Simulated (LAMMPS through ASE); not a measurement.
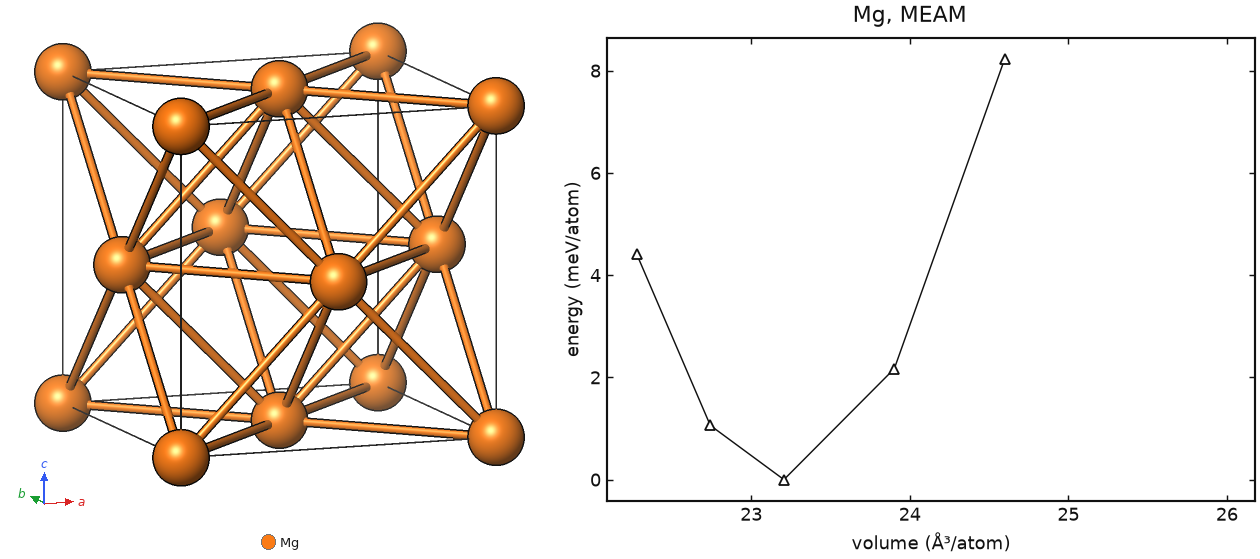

The figure shows the energy against volume for Mg, space group Fm-3m (No. 225). The conventional cell is drawn beside the plot.

The given structure:
```cif
data_structure
_symmetry_space_group_name_H-M 'P 1'
_symmetry_Int_Tables_number 1
_cell_length_a 4.4885
_cell_length_b 4.4885
_cell_length_c 4.4885
_cell_angle_alpha 90.000
_cell_angle_beta 90.000
_cell_angle_gamma 90.000
_cell_volume 90.43
loop_
_atom_site_label
_atom_site_type_symbol
_atom_site_fract_x
_atom_site_fract_y
_atom_site_fract_z
_atom_site_occupancy
Mg1 Mg 0.00000 0.00000 0.00000 1
Mg2 Mg 0.00000 0.50000 0.50000 1
Mg3 Mg 0.50000 0.00000 0.50000 1
Mg4 Mg 0.50000 0.50000 0.00000 1
```

How it was computed, with LAMMPS through ASE ASE 3.29.0, LAMMPS 22 Jul 2025 update 4: interatomic potential or force field; energies at scaled volumes of the given cell, shape and fractions fixed unless a setting frees them, counted from the fit's minimum, third-order Birch-Murnaghan fit.

method MEAM; potentials library.meam.

The points at volume 25.29 Å³/atom and 25.99 Å³/atom are left out of the plot. What values does the calculation give there?

```json
{"volume (Å³/atom)": "25.29", "energy (meV/atom)": "17.55"}
{"volume (Å³/atom)": "25.99", "energy (meV/atom)": "29.63"}
```

Timing: the LAMMPS through ASE run behind this took 1.8 s (wall time) on one thread of Arm Neoverse V1. The host was shared with other jobs.
